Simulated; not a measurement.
## SiO2 (P3_121): C_O, q = −1

Wanted: the geometry of C_O at charge −1 in SiO2 (P3_121), and the states that it brings. We take a cell of 72 host atoms with 1 O taken out and 1 C put in.

Method: plane-wave PAW DFT, r2SCAN; relaxation and single points of a defect supercell at fixed charge in a uniform background.

## Step 1: The structure

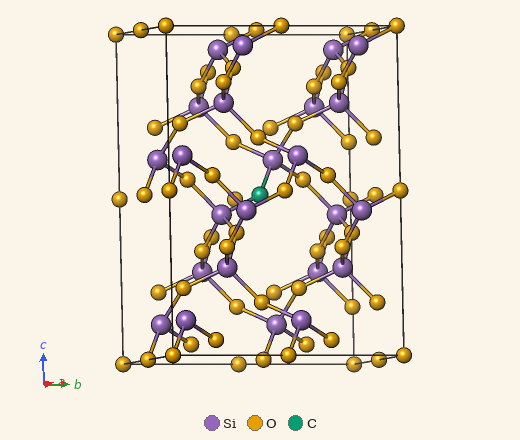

The starting structure, seen slightly off an axis (silicon purple, oxygen orange, carbon teal). Bonds to atoms that aren't drawn are left out. Some periodic images of atoms are drawn too.

The cell holds 72 atoms: 24 Si, 47 O and 1 C. Its edges and angles: a = 9.842 Å, b = 9.842 Å, c = 10.833 Å, α = 90.0°, β = 90.0°, γ = 120.0°. It derives from SiO2 (space group P3_121). Nearest the centre at fractional (0.293, 0.428, 0.559): C14 at 0.00 Å, Si10 at 1.61 Å, Si30 at 1.62 Å, O16 at 2.62 Å, O34 at 2.62 Å, O9 at 2.62 Å, O35 at 2.64 Å, O4 at 2.65 Å. The cell carries charge −1.

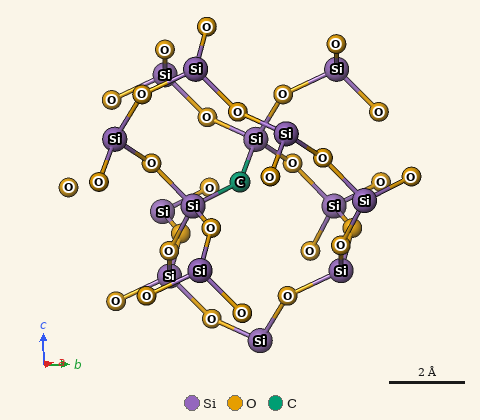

The atoms within 5 Å of the centre. Bonds to atoms that aren't drawn are left out.

Structure file:

```xyz
72
Lattice="9.8422 0.0000 0.0000 -4.9211 8.5236 0.0000 0.0000 0.0000 10.8331" Properties=species:S:1:pos:R:3 pbc="T T T"
Si    1.3066    2.2631    0.0000
Si   -1.1539    1.9987    3.6110
Si    2.3079    0.0000    1.8055
O     0.3072    1.7610    4.2497
O     0.7818    3.6474    0.6387
O    -1.0891    3.1152    2.4442
O     1.3715    1.1466    1.1668
O     3.2424    0.6144    2.9723
O     2.7678    2.5008    4.7778
Si    1.3066    2.2631    5.4165
Si   -1.1539    1.9987    9.0276
Si    2.3079    0.0000    7.2220
O     0.3072    1.7610    9.6663
C     0.7818    3.6474    6.0552
O    -1.0891    3.1152    7.8608
O     1.3715    1.1466    6.5833
O     3.2424    0.6144    8.3889
O     2.7678    2.5008   10.1944
Si   -1.1539    6.5249    0.0000
Si   -3.6145    6.2605    3.6110
Si   -0.1527    4.2618    1.8055
O    -2.1533    6.0228    4.2497
O    -1.6787    7.9092    0.6387
O    -3.5496    7.3770    2.4442
O    -1.0891    5.4084    1.1668
O     0.7818    4.8762    2.9723
O     0.3072    6.7626    4.7778
Si   -1.1539    6.5249    5.4165
Si   -3.6145    6.2605    9.0276
Si   -0.1527    4.2618    7.2220
O    -2.1533    6.0228    9.6663
O    -1.6787    7.9092    6.0552
O    -3.5496    7.3770    7.8608
O    -1.0891    5.4084    6.5833
O     0.7818    4.8762    8.3889
O     0.3072    6.7626   10.1944
Si    6.2277    2.2631    0.0000
Si    3.7672    1.9987    3.6110
Si    7.2290    0.0000    1.8055
O     5.2283    1.7610    4.2497
O     5.7029    3.6474    0.6387
O     3.8320    3.1152    2.4442
O     6.2926    1.1466    1.1668
O     8.1635    0.6144    2.9723
O     7.6889    2.5008    4.7778
Si    6.2277    2.2631    5.4165
Si    3.7672    1.9987    9.0276
Si    7.2290    0.0000    7.2220
O     5.2283    1.7610    9.6663
O     5.7029    3.6474    6.0552
O     3.8320    3.1152    7.8608
O     6.2926    1.1466    6.5833
O     8.1635    0.6144    8.3889
O     7.6889    2.5008   10.1944
Si    3.7672    6.5249    0.0000
Si    1.3066    6.2605    3.6110
Si    4.7684    4.2618    1.8055
O     2.7678    6.0228    4.2497
O     3.2424    7.9092    0.6387
O     1.3715    7.3770    2.4442
O     3.8320    5.4084    1.1668
O     5.7029    4.8762    2.9723
O     5.2283    6.7626    4.7778
Si    3.7672    6.5249    5.4165
Si    1.3066    6.2605    9.0276
Si    4.7684    4.2618    7.2220
O     2.7678    6.0228    9.6663
O     3.2424    7.9092    6.0552
O     1.3715    7.3770    7.8608
O     3.8320    5.4084    6.5833
O     5.7029    4.8762    8.3889
O     5.2283    6.7626   10.1944
```

Known beforehand: the electronic dielectric constant, (2.49, 2.49, 2.52), and the static one, (4.64, 4.64, 4.86), computed on the host (DFPT, PBEsol, on the r2SCAN cell), and a cell off the functional's own equilibrium shifts the ionic part.

The cell's shortest repeat is 9.8 Å.

The total moment is held at 1 μB.

## Step 2: Relaxing the atoms, r2SCAN

Each atom starts 0.05 Å or so off its site in a random direction. Forces are taken at one point at (¼, ¼, ¼). The cell holds 1 electron more than the neutral one, with a uniform background that keeps it neutral on the whole. The electron count is odd, so at least one spin is unpaired; this run locks the moment at 1 μB.

File qm1_M1.relax/input.yaml:

```yaml
crystal:
  lattice:
    - [4.92110207, 0.0, 0.0]
    - [-2.46055103, 4.2617994, 0.0]
    - [0.0, 0.0, 5.41653476]
  atoms:
    - { symbol: Si, position: [0.53102872, 0.53102872, 0.0] }
    - { symbol: Si, position: [0.0, 0.46897128, 0.66666667] }
    - { symbol: Si, position: [0.46897128, 0.0, 0.33333333] }
    - { symbol: O, position: [0.26903805, 0.413213, 0.78458424] }
    - { symbol: O, position: [0.586787, 0.85582505, 0.11791757] }
    - { symbol: O, position: [0.14417495, 0.73096195, 0.4512509] }
    - { symbol: O, position: [0.413213, 0.26903805, 0.21541576] }
    - { symbol: O, position: [0.73096195, 0.14417495, 0.5487491] }
    - { symbol: O, position: [0.85582505, 0.586787, 0.88208243] }
  supercell: [2, 2, 2]
  defects: [{ substitution: { at: 13, symbol: C } }]
total_charge: -1
basis:
  ecutwfc: 500
  xc_grid: 2
hamiltonian:
  xc: r2scan
  pseudopotentials: { kind: paw, paw: { folder: soft_1 } }
kpoints:
  mp_grid: { grid: [1, 1, 1], shift: [0.25, 0.25, 0.25] }
magnetization:
  spin_polarized: true
  initial_magnetization: 1
  spin_locking: { lock_magnetization: hard }
scf:
  occupations: { method: fixed }
  max_iter: 100
output:
  forces: true
  charged_corrections: { epsilon: [2.49, 2.49, 2.52], static_epsilon: [4.64, 4.64, 4.86] }
relax:
  f_tol: 0.02
  max_steps: 80
  random_displacement: { amplitude: 0.05, seed: 3747 }
checkpoint:
  write: "../qm1_M1.relax.run"
  compress: false
  write_wavefunctions: true
  write_every: 100000
```

Run with:

```
> dft run input.yaml --threads 4 --pin off --max-ram 15073MiB --backend cpu --events-out ev --progress --plain --runs-dir out
```

Numbers of over 12 decimals in the logs are rounded to 6 here.

The log of the run:

```text
[... repeated set-up lines and file paths are left out, and long positions are rounded to six places ...]
Warning: This run holds its total moment fixed (magnetization.spin_locking.lock_magnetization: hard) and mixes its density by anderson or broyden (scf.mixing.algorithm, typed or taken by auto). [...]
Engine: dft, aarch64-unknown-linux-gnu
Pseudopotentials: kind: paw
Pseudopotential: Si, paw, valence charge 4, recommended cutoff 500 eV (meta_gga), soft_1/Si.paw
Pseudopotential: O, paw, valence charge 6, recommended cutoff 500 eV (meta_gga), soft_1/O.paw
Pseudopotential: C, paw, valence charge 4, recommended cutoff 500 eV (meta_gga), soft_1/C.paw
Functional definition: r2SCAN
  parameter k0 = 0.174
  parameter k1 = 0.065
  parameter a1 = 4.9479
  exchange = r2scan_x(k0 = k0, k1 = k1, a1 = a1)
  correlation = r2scan_c
Crystal: 72 atoms, lattice volume = 908.797 Å³
Basis set: ecut = 500 eV, 23025 PW (Γ), exchange–correlation on 144×144×160 points (8 copies of the dense FFT grid, shifted against one another)
Bands: 264, of which v1, the nominal top of the filled ones, is band 192 counted from 1 (191 counted from 0)
Symmetry: 1 space group operations
k-points: 1
Non-local potential: Si, projectors of the file, l = 0: 2, l = 1: 2, l = 2: 1
Non-local potential: O, projectors of the file, l = 0: 2, l = 1: 2, l = 2: 1
Non-local potential: C, projectors of the file, l = 0: 2, l = 1: 2, l = 2: 1
PAW form: soft (Blöchl's): semilocal exchange-correlation on the pseudo side does not see the compensation charge
PAW frozen core: Si, regenerated for the run's functional (the file was generated under x = pbe(κ = 0.804, μ = 0.219515), c = pbe(β = 0.066725))
PAW frozen core: O, regenerated for the run's functional (the file was generated under x = pbe(κ = 0.804, μ = 0.219515), c = pbe(β = 0.066725))
PAW frozen core: C, regenerated for the run's functional (the file was generated under x = pbe(κ = 0.804, μ = 0.219515), c = pbe(β = 0.066725))
PAW one-centre angular grid: Si, 302 points (default); XC on 160 Gauss nodes
PAW one-centre angular grid: O, 302 points (default); XC on 160 Gauss nodes
PAW one-centre angular grid: C, 302 points (default); XC on 219 of its mesh's 2255 points in the sphere
Initial density: superposition of atomic densities (chi_scale 0.1, normalization cell, long waves kept (reshape's long-wave potential 0.23 eV rms))
Starting moments: Σ|m| = 1 μB on 72 of 72 sites
Initial wavefunctions: pseudopotential atomic-orbital guess
Functional: x = r2scan, c = r2scan; τ floored in thin density (d = 2e-4 eV/Å³)
SCF iter   1: F=—  HF=-42419.305194 eV  |F-HF|=—  |Δ(HF+E_count)|=         —  Δρ=6.45e-2 (↑6.45e-2 ↓6.34e-2)  dr2=1.47e2  dr2_τ=4.18e0  dr2_m=2.12e-1  M=1.000 μB ∫|m|=1.034 μB  β_m=1.20  ethr=3.10e-3  ⟨swp⟩=7.0  Hψ=1750  notcnv=0  defer=138
preconditioner: auto → Resta (q_TF=auto, 2.362 Å⁻¹)  ε∞=2.6  [insulator: Δε(μ)=0.084 eV  Ē_g=19.044 eV  n_scr=212 (ndim 8)  ℏωp=24.1 eV  f_vac=0.003  ε∞_Penn≈2.6]
spin=Collinear: Resta preconditioning applied to the charge; magnetization (m = ρ↑ − ρ↓) channel mixes plain (no charge-response kernel on spin).
SCF iter   2: F=—  HF=-42391.581720 eV  |F-HF|=—  |Δ(HF+E_count)|=    2.77e1  Δρ=3.27e-2 (↑3.22e-2 ↓3.27e-2)  dr2=3.86e1  dr2_τ=4.15e-1  dr2_m=6.81e-2  M=1.000 μB ∫|m|=1.175 μB  β_m=1.20  ethr=3.10e-3  ⟨swp⟩=4.0  Hψ=1094  notcnv=0  defer=137  κ⁻¹=1.0e0(r=1)
SCF iter   3: F=—  HF=-42388.072221 eV  |F-HF|=—  |Δ(HF+E_count)|=    3.51e0  Δρ=1.63e-2 (↑1.63e-2 ↓1.63e-2)  dr2=5.25e0  dr2_τ=1.12e-1  dr2_m=5.41e-2  M=1.000 μB ∫|m|=1.277 μB  β_m=1.20  ethr=3.10e-3  ⟨swp⟩=3.5  Hψ=921  notcnv=0  defer=139  κ⁻¹=5.9e-2(r=2)
SCF iter   4: F=—  HF=-42388.627176 eV  |F-HF|=—  |Δ(HF+E_count)|=   5.55e-1  Δρ=1.05e-2 (↑1.03e-2 ↓1.05e-2)  dr2=1.72e0  dr2_τ=3.92e-2  dr2_m=4.12e-3  M=1.000 μB ∫|m|=1.145 μB  β_m=1.20  ethr=1.37e-3  ⟨swp⟩=2.5  Hψ=689  notcnv=0  defer=140  κ⁻¹=1.1e-2(r=3)
SCF iter   5: F=—  HF=-42388.862532 eV  |F-HF|=—  |Δ(HF+E_count)|=   2.35e-1  Δρ=2.66e-3 (↑2.54e-3 ↓2.66e-3)  dr2=1.61e-1  dr2_τ=3.13e-3  dr2_m=3.08e-3  M=1.000 μB ∫|m|=1.136 μB  β_m=1.20  ethr=4.50e-4  ⟨swp⟩=3.0  Hψ=838  notcnv=0  defer=141  κ⁻¹=1.8e-3(r=4)
SCF iter   6: F=—  HF=-42388.915448 eV  |F-HF|=—  |Δ(HF+E_count)|=   5.29e-2  Δρ=1.28e-3 (↑1.06e-3 ↓1.28e-3)  dr2=4.00e-2  dr2_τ=5.11e-4  dr2_m=5.19e-4  M=1.000 μB ∫|m|=1.100 μB  β_m=1.20  ethr=4.20e-5  ⟨swp⟩=2.5  Hψ=674  notcnv=0  defer=141  κ⁻¹=3.2e-4(r=5)
SCF iter   7: F=—  HF=-42388.925749 eV  |F-HF|=—  |Δ(HF+E_count)|=   1.03e-2  Δρ=7.58e-4 (↑6.20e-4 ↓7.58e-4)  dr2=1.25e-2  dr2_τ=1.34e-4  dr2_m=1.90e-4  M=1.000 μB ∫|m|=1.103 μB  β_m=1.20  ethr=1.05e-5  ⟨swp⟩=3.0  Hψ=678  notcnv=0  defer=141  κ⁻¹=5.5e-5(r=6)
SCF iter   8: F=—  HF=-42388.929848 eV  |F-HF|=—  |Δ(HF+E_count)|=   4.10e-3  Δρ=4.45e-4 (↑3.40e-4 ↓4.45e-4)  dr2=4.67e-3  dr2_τ=2.38e-5  dr2_m=4.79e-5  M=1.000 μB ∫|m|=1.101 μB  β_m=1.20  ethr=3.28e-6  ⟨swp⟩=2.5  Hψ=680  notcnv=0  defer=141  κ⁻¹=1.5e-5(r=7)
SCF iter   9: F=—  HF=-42388.931621 eV  |F-HF|=—  |Δ(HF+E_count)|=   1.77e-3  Δρ=2.25e-4 (↑1.69e-4 ↓2.25e-4)  dr2=1.31e-3  dr2_τ=4.77e-6  dr2_m=1.77e-5  M=1.000 μB ∫|m|=1.100 μB  β_m=1.20  ethr=1.22e-6  ⟨swp⟩=3.0  Hψ=830  notcnv=0  defer=141  κ⁻¹=3.2e-6(r=8)
SCF iter  10: F=—  HF=-42388.931652 eV  |F-HF|=—  |Δ(HF+E_count)|=   3.13e-5  Δρ=1.45e-4 (↑1.14e-4 ↓1.45e-4)  dr2=5.59e-4  dr2_τ=3.50e-6  dr2_m=4.97e-6  M=1.000 μB ∫|m|=1.099 μB  β_m=1.20  ethr=3.43e-7  ⟨swp⟩=3.0  Hψ=680  notcnv=0  defer=141  κ⁻¹=2.9e-6(r=8)
SCF iter  11: F=—  HF=-42388.931664 eV  |F-HF|=—  |Δ(HF+E_count)|=   1.15e-5  Δρ=5.84e-5 (↑5.40e-5 ↓5.84e-5)  dr2=9.86e-5  dr2_τ=1.17e-6  dr2_m=1.91e-6  M=1.000 μB ∫|m|=1.099 μB  β_m=1.20  ethr=1.46e-7  ⟨swp⟩=3.0  Hψ=831  notcnv=0  defer=141  κ⁻¹=1.1e-5(r=8)
SCF iter  12: F=—  HF=-42388.931685 eV  |F-HF|=—  |Δ(HF+E_count)|=   2.07e-5  Δρ=3.00e-5 (↑2.98e-5 ↓3.00e-5)  dr2=2.62e-5  dr2_τ=3.34e-7  dr2_m=1.92e-7  M=1.000 μB ∫|m|=1.099 μB  β_m=1.20  ethr=2.58e-8  ⟨swp⟩=3.0  Hψ=681  notcnv=0  defer=141  κ⁻¹=6.9e-6(r=8)
SCF iter  13: F=—  HF=-42388.931697 eV  |F-HF|=—  |Δ(HF+E_count)|=   1.22e-5  Δρ=1.27e-5 (↑1.27e-5 ↓1.19e-5)  dr2=3.36e-6  dr2_τ=7.76e-8  dr2_m=2.49e-7  M=1.000 μB ∫|m|=1.099 μB  β_m=1.20  ethr=2.61e-9  ⟨swp⟩=5.0  Hψ=1583  notcnv=0  κ⁻¹=2.5e-5(r=8)
SCF iter  14: F=-42388.931698 eV  HF=-42388.931698 eV  |F-HF|=1.72e-8  |Δ(HF+E_count)|=   8.27e-7  Δρ=5.76e-6 (↑5.25e-6 ↓5.76e-6)  dr2=6.14e-7  dr2_τ=1.54e-8  dr2_m=1.77e-8  M=1.000 μB ∫|m|=1.099 μB  ethr=8.76e-10  ⟨swp⟩=4.0  Hψ=1212  notcnv=0
SCF 1 converged in 14 iterations: F = -42388.931698 eV  dr2 = 6.14e-7
[...]
SCF iter   1: F=—  HF=-42394.056068 eV  |F-HF|=—  |Δ(HF+E_count)|=         —  Δρ=3.06e-4 (↑2.99e-4 ↓3.06e-4)  dr2=2.12e-3  dr2_τ=7.21e-3  dr2_m=3.54e-5  M=1.000 μB ∫|m|=1.106 μB  β_m=1.20  ethr=5.50e-6  ⟨swp⟩=5.0  Hψ=1054  notcnv=0  defer=141
SCF iter   2: F=—  HF=-42394.057912 eV  |F-HF|=—  |Δ(HF+E_count)|=   1.84e-3  Δρ=2.35e-4 (↑2.33e-4 ↓2.35e-4)  dr2=1.42e-3  dr2_τ=1.31e-5  dr2_m=4.24e-7  M=1.000 μB ∫|m|=1.105 μB  β_m=1.20  ethr=5.53e-7  ⟨swp⟩=2.0  Hψ=919  notcnv=0  defer=141  κ⁻¹=1.0e0(r=1)
SCF iter   3: F=—  HF=-42394.057607 eV  |F-HF|=—  |Δ(HF+E_count)|=   3.05e-4  Δρ=9.24e-5 (↑9.24e-5 ↓9.03e-5)  dr2=1.85e-4  dr2_τ=6.18e-6  dr2_m=4.57e-7  M=1.000 μB ∫|m|=1.105 μB  β_m=1.20  ethr=3.71e-7  ⟨swp⟩=3.0  Hψ=774  notcnv=0  defer=141  κ⁻¹=8.3e-2(r=2)
SCF iter   4: F=—  HF=-42394.057660 eV  |F-HF|=—  |Δ(HF+E_count)|=   5.35e-5  Δρ=3.89e-5 (↑3.89e-5 ↓3.84e-5)  dr2=2.07e-5  dr2_τ=4.88e-7  dr2_m=4.42e-8  M=1.000 μB ∫|m|=1.105 μB  β_m=1.20  ethr=4.84e-8  ⟨swp⟩=2.0  Hψ=731  notcnv=0  defer=136  κ⁻¹=5.6e-4(r=3)
SCF iter   5: F=—  HF=-42394.058392 eV  |F-HF|=—  |Δ(HF+E_count)|=   7.32e-4  Δρ=1.51e-5 (↑1.49e-5 ↓1.51e-5)  dr2=3.50e-6  dr2_τ=9.64e-8  dr2_m=3.47e-8  M=1.000 μB ∫|m|=1.105 μB  β_m=1.20  ethr=5.39e-9  ⟨swp⟩=2.0  Hψ=669  notcnv=0  defer=136  κ⁻¹=2.5e-4(r=4)
SCF iter   6: F=—  HF=-42394.058394 eV  |F-HF|=—  |Δ(HF+E_count)|=   1.68e-6  Δρ=3.58e-6 (↑3.53e-6 ↓3.58e-6)  dr2=2.75e-7  dr2_τ=6.54e-9  dr2_m=5.78e-9  M=1.000 μB ∫|m|=1.105 μB  β_m=1.20  ethr=9.13e-10  ⟨swp⟩=2.0  Hψ=676  notcnv=0  defer=136  κ⁻¹=3.0e-5(r=5)
SCF iter   7: F=-42394.058394 eV  HF=-42394.058394 eV  |F-HF|=1.18e-7  |Δ(HF+E_count)|=   2.27e-7  Δρ=2.10e-6 (↑2.10e-6 ↓2.10e-6)  dr2=9.38e-8  dr2_τ=2.56e-9  dr2_m=6.65e-10  M=1.000 μB ∫|m|=1.105 μB  ethr=2.61e-11  ⟨swp⟩=5.0  Hψ=1596  notcnv=0
SCF 7 converged in 7 iterations: F = -42394.058394 eV  dr2 = 9.38e-8
relax step   7: F+E_penalty+E_count = -42394.05839407 eV  Δ(F+E_penalty+E_count) = -4.067e-4 eV  max|allowed force component| = 6.427e-3 eV/Å  Δτ_max = 0.0088 Å  (7 SCF iters, accepted)
NSCF: frozen V_eff on 1 k-points
the band table was solved once a step of the walk had ended and its energy, with any forces and stress, was formed, with the checks that follow a solve (2940 applications of the Hamiltonian). They found nothing against the state; [...]
iter 1 solved again at ethr=2.45e-11 eV; its pass at ethr=3.10e-3 eV (dr2=9.39e-8 eV) is discarded
SCF iter   1: F=—  HF=-42394.058394 eV  |F-HF|=—  |Δ(HF+E_count)|=         —  Δρ=2.10e-6 (↑2.10e-6 ↓2.10e-6)  dr2=9.38e-8  dr2_τ=2.56e-9  dr2_m=6.64e-10  M=1.000 μB ∫|m|=1.105 μB  β_m=1.20  ethr=2.45e-11  ⟨swp⟩=1.0  Hψ=1468  notcnv=0
SCF iter   2: F=-42394.058394 eV  HF=-42394.058394 eV  |F-HF|=7.10e-8  |Δ(HF+E_count)|=   5.57e-8  Δρ=1.56e-6 (↑1.56e-6 ↓1.56e-6)  dr2=5.69e-8  dr2_τ=1.28e-9  dr2_m=2.69e-11  M=1.000 μB ∫|m|=1.105 μB  ethr=2.45e-11  ⟨swp⟩=3.0  Hψ=1200  notcnv=0
SCF 8 converged in 2 iterations: F = -42394.058394 eV  dr2 = 5.69e-8
NSCF: frozen V_eff on 1 k-points
the band table was solved once a step of the walk had ended and its energy, with any forces and stress, was formed, with the checks that follow a solve (1860 applications of the Hamiltonian). They found nothing against the state; [...]
SCF converged after 2 iterations
Stability not checked: this state was not tested for a lower state beside it, because the mixer in use, unlike msr1, does not test its closes by its own steps (another_mixer; see scf.mixing.algorithm and scf.lower_state_search)
Magnetization: 1.0000 μB (192.0000 up, 191.0000 down)
Absolute magnetization: 1.1068 μB (∫|ρ↑−ρ↓|, with the PAW one-centre terms)
Spin contamination: 0.0058 ħ² per cell (⟨S²⟩ above its minimum at these occupations)
Per-site moments (μB) at R_I (Å): [(2.1696397847662805e-6, 0.664292), (-0.000176911, 0.661670), (8.046428086349865e-6, 0.663807), [... 69 left out ...]
Free energy (F): -42394.058394 eV
Harris-Foulkes:  -42394.058394 eV  (|F-HF|=7.10e-8)
Internal energy: -42394.058394 eV  (E = F + TS)
E sigma→0 (E₀):  -42394.058394 eV
Fermi energy:    5.539233 (↑ 5.213268, ↓ 5.539233) eV
--- Per-component energies (eV) ---
  E_band       = -1898.484053
  E_kinetic    = 9327.658870
  E_local      = -23155.581815  (includes V_loc(G=0)·N_el)
  E_nonlocal   = 2966.525076
  E_hartree    = 8503.137693
  E_xc         = -4705.841203
  E_vxc        = -6195.927222  (∫ρ·V_xc dr)
  E_paw        = -20341.401769  (= ΣΔE_a)
  E_vpaw       = -2233.334039  (= ΣTr[D̂ρ^β])
  E_aug_tail   = 0.013334  (compensation charges beyond the density's cutoff)
  E_vtau       = 385.886070  (kinetic-family band-sum trace: ∫τ·v_τ [+ j·A + Jᵃ·Aᵃ] dr)
  E_ewald      = -14985.208180
  E_core_change = -3.360401  (= ΣΔE_core)
  E_smearing   = -0.000000  (= −TS)
  E_closure    = -0.000000  (closes the sum)
  E_deformation_potential = -11.876437  (in the stress; not in F)
  Σ components = -42394.058394   (vs F -42394.058394, Δ=0.00e0)
--- Forces (eV/Å), atoms counted from 1 ---
  atom   1  Si    -0.00128319     0.00039259    -0.00266016
  atom   2  Si    -0.00266295    -0.00047864    -0.00382133
  [... 1 atom left out ...]
  atom   4  O      0.00277194    -0.00157717     0.00113689
  [... 4 atoms left out ...]
  atom   9  O     -0.00303244     0.00070116     0.00291284
  atom  10  Si     0.00408985    -0.00640715     0.00189724
  [... 3 atoms left out ...]
  atom  14  C      0.00612424    -0.00410955    -0.00036814
  atom  15  O      0.00049045     0.00045622     0.00000015
  atom  16  O      0.00141866     0.00014681    -0.00153860
  [... 9 atoms left out ...]
  atom  26  O      0.00210170    -0.00056164     0.00195372
  [... 3 atoms left out ...]
  atom  30  Si    -0.00174985     0.00514249    -0.00112229
  [... 3 atoms left out ...]
  atom  34  O      0.00145869     0.00047262     0.00312393
  atom  35  O      0.00202982     0.00178344     0.00156525
  [... 37 atoms left out ...]
  max |Σ_I F_I| component: 1.98e-3 eV/Å
--- Charged-cell corrections in eV (Makov–Payne, q = -1.000 e, ε = [4.640, 4.640, 4.860]) ---
  F (periodic)     = -42394.058394  (uncorrected; the corrections below are reported, never added to it)
  E_corr1          = +0.447975  (monopole, q²α_M/2ε̄L, of the cell on which ε is isotropic)
  F Makov-Payne    = -42393.610420  (F + E_corr1; no measured alignment; for a localised charge, not one spread in a band: unchecked)
  no potential alignment in this run, which stands beside a crystal: run the host's input off dft write-host-input, and read the two finished runs by dft place-levels (neither reads a slab, a wire or a sheet, whose cell leaves a vacuum)
--- Band table (eV) ---
  k-point 0 ↑: bands = ["-18.2559", "-18.1270", "-18.0688", "-18.0336", [... 256 left out ...] "14.9203", "14.9470", "15.0185", "15.0520"]
  k-point 0 ↓: bands = ["-18.2551", "-18.1265", "-18.0682", "-18.0325", [... 256 left out ...] "14.9463", "14.9807", "15.0299", "15.0785"]
--- Relaxed structure (7 steps of the walk, 7 accepted, 0 SCFs on fresh bases) ---
  F+E_penalty+E_count = -42394.05839407 eV   max|allowed force component| = 6.427e-3 eV/Å
  atoms:
    - { symbol: Si, position: [0.264772, 0.266682, -0.001724] }
    - { symbol: Si, position: [0.007095, 0.232408, 0.333909] }
    [... 1 atom left out ...]
    - { symbol: O, position: [0.140566, 0.199923, 0.386540] }
    [... 4 atoms left out ...]
    - { symbol: O, position: [0.427704, 0.268795, 0.446712] }
    - { symbol: Si, position: [0.272940, 0.273113, 0.498866] }
    [... 3 atoms left out ...]
    - { symbol: C, position: [0.318237, 0.462780, 0.539997] }
    - { symbol: O, position: [0.068473, 0.376316, 0.729034] }
    - { symbol: O, position: [0.203083, 0.137275, 0.608359] }
    [... 9 atoms left out ...]
    - { symbol: O, position: [0.367775, 0.577336, 0.269445] }
    [... 3 atoms left out ...]
    - { symbol: Si, position: [0.235085, 0.508853, 0.664134] }
    [... 3 atoms left out ...]
    - { symbol: O, position: [0.199507, 0.649124, 0.620092] }
    - { symbol: O, position: [0.355906, 0.575820, 0.783378] }
    [... 37 atoms left out ...]
```

The job ended after 5 min (4 threads of Arm Neoverse V1, shared host; peak memory 3.6 GiB).

[end of part 1 of 2]

[Logs are printed without paths, hosts, clocks, repeated set-up lines and the standing remarks that a program may print on its own settings, such as how far it seeks lower states.]

[Hosts, paths, dates, database ids (printed as entryN), source tags and the programs' standing remarks are cut or masked in the printed files.]

[A defect's name tells the site on which it was built; relaxed atoms can leave that site.]

[For some hosts the program warned that the k-mesh of the response run may be too coarse for force constants and the static dielectric constant; such warnings are not shown here.]
